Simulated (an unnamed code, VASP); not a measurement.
# Cross-check of KBr between VASP and the unnamed code

Wanted: the spread between two codes on one cell, functional and k mesh.

Calculated with the unnamed code; plane waves, with VASP 6.6.1 beside it; single point at PBE.

### Step 1. Starting point

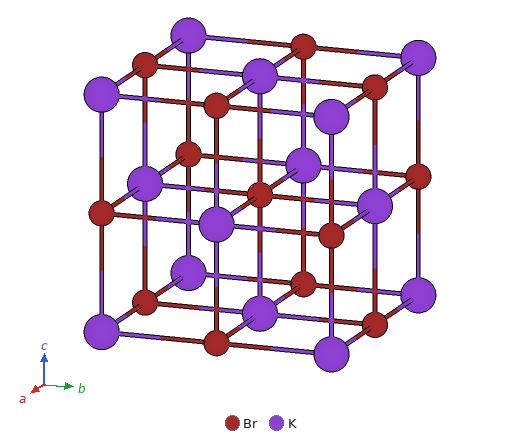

Start, viewed slightly off an axis; bromine red, potassium purple. This picture shows the conventional cell, with its axes. Some periodic images of atoms are drawn too.

### Step 2. VASP: single point, PBE

A single point gives forces, pressure and levels at one fixed geometry, so differences don't come from the geometry; what else differs is listed under the comparison.

Lines of VASP's logs that name or quote its potential files are left out.

Input file INCAR:

```
SYSTEM = KBr
PREC = Accurate
ENCUT = 400
EDIFF = 1E-07
NELM = 100
ISMEAR = 0
SIGMA = 0.01
LREAL = .FALSE.
ALGO = Normal
GGA = PE
NBANDS = 14
LORBIT = 11
LWAVE = .FALSE.
LCHARG = .FALSE.
KPAR = 4
```

Input file POSCAR:

```
KBr
1.0
    0.0000000000      3.3000000000      3.3000000000
    3.3000000000      0.0000000000      3.3000000000
    3.3000000000      3.3000000000      0.0000000000
Br K
1 1
Direct
    0.5000000000      0.5000000000      0.5000000000
    0.0000000000      0.0000000000      0.0000000000
```

Input file KPOINTS:

```
Automatic mesh
0
Gamma
5 5 5
0 0 0
```

PAW data sets: Br and K_sv (PBE family, release 64).

Command:

```sh
$ mpirun -np 4 vasp_std
```

Numbers of over 12 decimals in the logs are rounded to 6 here.

What it wrote:

```text
[banner, memory and clock lines left out]
running    4 mpi-ranks, on    1 nodes
 distrk:  each k-point on    1 cores,    4 groups
 distr:  one band on    1 cores,    1 groups

 POSCAR found type information on POSCAR BrK
 POSCAR found :  2 types and       2 ions
 LDA part: xc-table for (Slater+PW92), standard interpolation
 POSCAR, INCAR and KPOINTS ok, starting setup
 FFT: planning ... GRIDC
 FFT: planning ... GRID_SOFT
 FFT: planning ... GRID
 WAVECAR not read
 entering main loop
       N       E                     dE             d eps       ncg     rms          rms(c)
DAV:   1     0.857572856978E+02    0.85757E+02   -0.58789E+03   280   0.809E+02
DAV:   2    -0.122624579424E+01   -0.86984E+02   -0.81306E+02   356   0.217E+02
DAV:   3    -0.622035150523E+01   -0.49941E+01   -0.49700E+01   382   0.462E+01
DAV:   4    -0.638652959466E+01   -0.16618E+00   -0.16610E+00   430   0.799E+00
DAV:   5    -0.638765452512E+01   -0.11249E-02   -0.11249E-02   376   0.769E-01    0.313E+00
DAV:   6    -0.621587842680E+01    0.17178E+00   -0.24310E-01   340   0.237E+00    0.230E+00
DAV:   7    -0.620450619710E+01    0.11372E-01   -0.11980E-01   364   0.184E+00    0.105E+00
DAV:   8    -0.621357833144E+01   -0.90721E-02   -0.13703E-02   332   0.838E-01    0.120E-01
DAV:   9    -0.621430238948E+01   -0.72406E-03   -0.72189E-04   370   0.165E-01    0.778E-02
DAV:  10    -0.621466236279E+01   -0.35997E-03   -0.39058E-04   286   0.119E-01    0.138E-02
DAV:  11    -0.621467087218E+01   -0.85094E-05   -0.20370E-05   366   0.263E-02    0.481E-03
DAV:  12    -0.621467362423E+01   -0.27521E-05   -0.38246E-06   304   0.138E-02    0.384E-03
DAV:  13    -0.621467360868E+01    0.15556E-07   -0.28311E-07   388   0.288E-03
   1 F= -.62146736E+01 E0= -.62146736E+01  d E =-.903390E-47
```

From OUTCAR (step 2):

```text
ion  position               nearest neighbor table
   1  0.500  0.500  0.500-   2 3.30   2 3.30   2 3.30   2 3.30   2 3.30   2 3.30
   2  0.000  0.000  0.000-   1 3.30   1 3.30   1 3.30   1 3.30   1 3.30   1 3.30

  LATTYP: Found a face centered cubic cell.
 ALAT       =     6.6000000000

 Subroutine GETGRP returns: Found 48 space group operations
 (whereof 48 operations were pure point group operations)

The static configuration has the point symmetry O_h .

 Found     10 irreducible k-points:

   k-points           NKPTS =     10   k-points in BZ     NKDIM =     10   number of bands    NBANDS=     14

   dimension x,y,z NGX =    30 NGY =   30 NGZ =   30
   dimension x,y,z NGXF=    60 NGYF=   60 NGZF=   60

   ENCUT  =  400.0 eV  29.40 Ry    5.42 a.u.   7.61  7.61  7.61*2*pi/ulx,y,z

   NELECT =      16.0000    total number of electrons

 k-points in reciprocal lattice and weights: Automatic mesh
   0.00000000  0.00000000  0.00000000       0.008
   0.20000000  0.00000000  0.00000000       0.064
   0.40000000  0.00000000  0.00000000       0.064
   0.20000000  0.20000000  0.00000000       0.048
   0.40000000  0.20000000  0.00000000       0.192
  -0.40000000  0.20000000  0.00000000       0.192
  -0.20000000  0.20000000  0.00000000       0.096
   0.40000000  0.40000000  0.00000000       0.048
  -0.40000000  0.40000000  0.00000000       0.096
  -0.40000000  0.40000000  0.20000000       0.192

 average (electrostatic) potential at core
       1 -64.7633       2 -36.7938

 E-fermi :  -1.6405

 k-point     1 :       0.0000    0.0000    0.0000
  band No.  band energies     occupation
    ...
      4     -12.9985      2.00000
      5     -12.9985      2.00000
      6      -1.7402      2.00000
      7      -1.7402      2.00000
      8      -1.7402      2.00000
      9       2.6932      0.00000
     10       5.8640      0.00000
     11       5.8640      0.00000
     12       5.8640      0.00000
     13       6.6871      0.00000
    ...

 k-point     2 :       0.2000    0.0000    0.0000
  band No.  band energies     occupation
    ...
      4     -13.0004      2.00000
      5     -12.9049      2.00000
      6      -2.2282      2.00000
      7      -1.8615      2.00000
      8      -1.8615      2.00000
      9       3.5843      0.00000
     10       5.7132      0.00000
     11       6.3246      0.00000
     12       6.3246      0.00000
     13       7.1954      0.00000
    ...

 k-point     3 :       0.4000    0.0000    0.0000
  band No.  band energies     occupation
    ...
      4     -13.0035      2.00000
      5     -12.7708      2.00000
      6      -2.8298      2.00000
      7      -2.0435      2.00000
      8      -2.0435      2.00000
      9       4.7136      0.00000
     10       6.2632      0.00000
     11       7.5014      0.00000
     12       7.5014      0.00000
     13       8.2801      0.00000
    ...

  Total        0.3319330      0.3319330      0.3319330      0.0000000      0.0000000     -0.0000000
  in kB        7.3992757      7.3992757      7.3992757      0.0000000      0.0000000     -0.0000000
  external PRESSURE =       7.3992757 kB  Pullay stress =       0.0000000 kB

  energy-cutoff  :      400.00
  volume of cell :       71.87
      direct lattice vectors                 reciprocal lattice vectors
     0.000000000  3.300000000  3.300000000    -0.151515152  0.151515152  0.151515152
     3.300000000  0.000000000  3.300000000     0.151515152 -0.151515152  0.151515152
     3.300000000  3.300000000  0.000000000     0.151515152  0.151515152 -0.151515152

 POSITION                                       TOTAL-FORCE (eV/Angst)
 -----------------------------------------------------------------------------------
      3.30000      3.30000      3.30000         0.000000     -0.000000      0.000000
      0.00000      0.00000      0.00000        -0.000000      0.000000     -0.000000
 -----------------------------------------------------------------------------------
    total drift:                               -0.000000      0.000000      0.000000

  FREE ENERGIE OF THE ION-ELECTRON SYSTEM (eV)
  ---------------------------------------------------
  free  energy   TOTEN  =        -6.2146736087 eV

  energy  without entropy=       -6.2146736087  energy(sigma->0) =       -6.21467361

 total charge
# of ion       s       p       d       tot
------------------------------------------
    1        1.599   3.304   0.001   4.904
    2        1.957   5.579   0.025   7.560
--------------------------------------------------
tot          3.556   8.882   0.025  12.464

[... 3 further parts left out ...]
```

The run ends at a pressure of 0.74 GPa.

### Step 3. The unnamed code: single point, PBE

The unnamed code runs on its default PAW (the set named soft_2) files.

The same cell, functional, mesh and smearing now go to the unnamed code, which takes its cutoff from its data sets.

Input file input.yaml:

```yaml
crystal:
  lattice:
    - [0.0, 3.3, 3.3]
    - [3.3, 0.0, 3.3]
    - [3.3, 3.3, 0.0]
  atoms:
    - { symbol: Br, position: [0.5, 0.5, 0.5] }
    - { symbol: K, position: [0.0, 0.0, 0.0] }
hamiltonian:
  xc: pbe
  pseudopotentials: { kind: paw }
kpoints:
  mp_grid: { grid: [5, 5, 5] }
scf:
  occupations: { method: gaussian, width: 0.01 }
  n_extra_bands: 4
output:
  forces: true
  stress: true
  eigenvalues: true
```

Command:

```sh
$ dft run input.yaml --threads 2 --pin off --max-ram 4608MiB --backend cpu --events-out ev --progress --plain --runs-dir out
```

What it wrote:

```text
scf.n_extra_bands = 4 over 8 filled bands (N_el = 16.0): the run solves 12 bands
Engine: dft, aarch64-unknown-linux-gnu
Pseudopotentials: kind: paw
Pseudopotential: Br, paw, valence charge 7, recommended cutoff 420 eV (normal), Br.paw
Pseudopotential: K, paw, valence charge 9, recommended cutoff 420 eV (normal), K.paw
Functional definition: PBE
  parameter kappa = 0.804
  parameter beta = 0.066725
  exchange = pbe_x(kappa = kappa, mu = beta*pi^2/3)
  correlation = pbe_c(beta = beta)
Crystal: 2 atoms, lattice volume = 71.874 Å³
Basis set: ecut = 420 eV, 1411 PW (Γ), exchange–correlation on 64×64×64 points (8 copies of the dense FFT grid, shifted against one another)
Bands: 12, of which v1, the nominal top of the filled ones, is band 8 counted from 1 (7 counted from 0)
Symmetry: 48 space group operations
Space group: Fm-3m (ITA 225), of the structure as read, at distance tolerance 4.2e-5 Å
k-points: 10 of 125
Non-local potential: Br, projectors of the file, l = 0: 2, l = 1: 2, l = 2: 2
Non-local potential: K, projectors of the file, l = 0: 3, l = 1: 2, l = 2: 2
PAW form: soft (Blöchl's): semilocal exchange-correlation on the pseudo side does not see the compensation charge
PAW one-centre angular grid: Br, 110 points (default); XC on 64 Gauss nodes
PAW one-centre angular grid: K, 110 points (default); XC on 64 Gauss nodes
Initial density: superposition of atomic densities (neutral atoms: chi_scale 0, normalization atom), corrected by the library's trained network
Initial wavefunctions: pseudopotential atomic-orbital guess
Functional: x = pbe(κ = 0.804, μ = 0.219515), c = pbe(β = 0.066725)
SCF iter   1: F=—  HF=-4324.496710 eV  |F-HF|=—  |Δ(HF+E_count)|=         —  Δρ=1.68e-4  dr2=1.47e-5  ethr=1.77e-3  ⟨swp⟩=7.1  Hψ=867  notcnv=0
preconditioner: auto → none  [insulator: Δε(μ)=4.426 eV  Ē_g=14.777 eV  σ=0.010 eV  W_gap=1.00  n_scr=14 (ndim 8)  ℏωp=16.4 eV  f_vac=0.056  D(μ)=0.00/eV (n_scr^D=0)  ε∞_Penn≈2.2]
SCF iter   2: F=—  HF=-4324.496488 eV  |F-HF|=—  |Δ(HF+E_count)|=   2.22e-4  Δρ=1.65e-4  dr2=3.16e-5  ethr=9.17e-8  ⟨swp⟩=3.4  Hψ=414  notcnv=0
SCF iter   3: F=—  HF=-4324.496488 eV  |F-HF|=—  |Δ(HF+E_count)|=   5.44e-7  Δρ=4.57e-5  dr2=8.08e-7  ethr=9.17e-8  ⟨swp⟩=2.0  Hψ=190  notcnv=0
SCF iter   4: F=—  HF=-4324.496492 eV  |F-HF|=—  |Δ(HF+E_count)|=   4.09e-6  Δρ=2.65e-5  dr2=6.08e-7  ethr=5.05e-9  ⟨swp⟩=2.3  Hψ=190  notcnv=0
iter 5 did not close the SCF: its close was put off for the readings that it lacked (scf_convergence_deferred on its scf_iter line)
SCF iter   5: F=-4324.496493 eV  HF=-4324.496493 eV  |F-HF|=2.39e-9  |Δ(HF+E_count)|=   5.45e-7  Δρ=2.14e-6  dr2=3.54e-9  ethr=3.80e-9  ⟨swp⟩=2.0  Hψ=190  notcnv=0
SCF iter   6: F=-4324.496493 eV  HF=-4324.496493 eV  |F-HF|=9.55e-11  |Δ(HF+E_count)|=   3.80e-9  Δρ=7.97e-7  dr2=5.46e-10  ethr=2.21e-11  ⟨swp⟩=2.0  Hψ=420  notcnv=0
SCF 1 converged in 6 iterations: F = -4324.496493 eV  dr2 = 5.46e-10
  greatest PAW one-centre occupation: 0.987 electrons in one spin orbital (limit 2), on the K atom at site 1 (counted from 0), in its partial waves of l = 0
SCF converged after 6 iterations
Free energy (F): -4324.496493 eV
Harris-Foulkes:  -4324.496493 eV  (|F-HF|=9.55e-11)
Internal energy: -4324.496493 eV  (E = F + TS)
E sigma→0 (E₀):  -4324.496493 eV
Fermi energy:    3.286951 eV
--- Per-component energies (eV) ---
  E_band       = -133.510527
  E_kinetic    = 388.471452
  E_local      = -838.833747  (includes V_loc(G=0)·N_el)
  E_nonlocal   = 82.863332
  E_hartree    = 271.999169
  E_xc         = -400.625052
  E_vxc        = -269.645344  (∫ρ·V_xc dr)
  E_paw        = -3028.385796  (= ΣΔE_a)
  E_vpaw       = -40.364678  (= ΣTr[D̂ρ^β])
  E_aug_tail   = -0.000004  (compensation charges beyond the density's cutoff)
  E_ewald      = -799.985846
  E_smearing   = -0.000000  (= −TS)
  E_closure    = 0.000000  (closes the sum)
  Σ components = -4324.496493   (vs F -4324.496493, Δ=0.00e0)
--- Forces (eV/Å), atoms counted from 1 ---
  atom   1  Br     0.00000000     0.00000000     0.00000000
  atom   2  K     -0.00000000     0.00000000    -0.00000000
  max |Σ_I F_I| component: 2.83e-30 eV/Å
--- Stress (GPa, compression-positive) ---
        0.718369       0.000000       0.000000
        0.000000       0.718369       0.000000
        0.000000      -0.000000       0.718369
  P = ⅓ Tr σ = 0.7184 GPa (7.184 kbar)
--- Band table (eV; the first three rows and the last of 10) ---
  k-point 0: bands = [... 4 lower, -10.1842, 1.0693, 1.0693, 1.0693, 5.5046, 8.6734, 8.6734, 8.6734]
  k-point 1: bands = [... 4 lower, -10.0909, 0.5817, 0.9478, 0.9478, 6.3955, 8.5223, 9.1317, 9.1317]
  k-point 2: bands = [... 4 lower, -9.9571, -0.0196, 0.7654, 0.7654, 7.5226, 9.0719, 10.2977, 10.2977]
  k-point 9: bands = [... 4 lower, -10.0781, 0.2776, 0.5950, 0.6500, 8.0376, 8.6346, 9.4708, 10.4856]
```

It took 0.95 s on 2 threads of Arm Neoverse N1, shared host; peak memory 0.27 GiB.

The run ends at a pressure of 0.72 GPa.

### Step 4. Side by side

Known differences besides the PAW data sets themselves: the cutoff is 420 eV in the unnamed code and 400 eV in VASP; VASP leaves aspherical gradient terms in its spheres out (LASPH is not set), the unnamed code keeps them. Total energies have different zeros and are not compared.

The two programs side by side:

```
              quantity  unnamed  VASP  difference
        pressure (GPa)    0.72   0.74       -0.02
gap on the k mesh (eV)   4.435  4.433      +0.002
```

The unnamed code's pressure holds a Pulay correction of 0.01 GPa; VASP's holds none.

### Step 5. Results

| Property | Result |
| --- | --- |
| difference in gap on the k mesh (single point, PBE) | 0.0019 eV |

What this shows: The difference in gap on the k mesh is 0.0019 eV (single point, PBE), within the 0.08 eV picked in this series as the mark of a large difference. Differences of this kind measure data sets and numerical settings, not the functional's error against experiment.

[Lines on the potential files, build, host, timing and source positions are cut from VASP's logs without a mark.]

[Logs are printed without paths, hosts, clocks, repeated set-up lines and the standing remarks that a program may print on its own settings, such as how far it seeks lower states.]

[Hosts, paths, dates, database ids (printed as entryN), source tags and the programs' standing remarks are cut or masked in the printed files.]
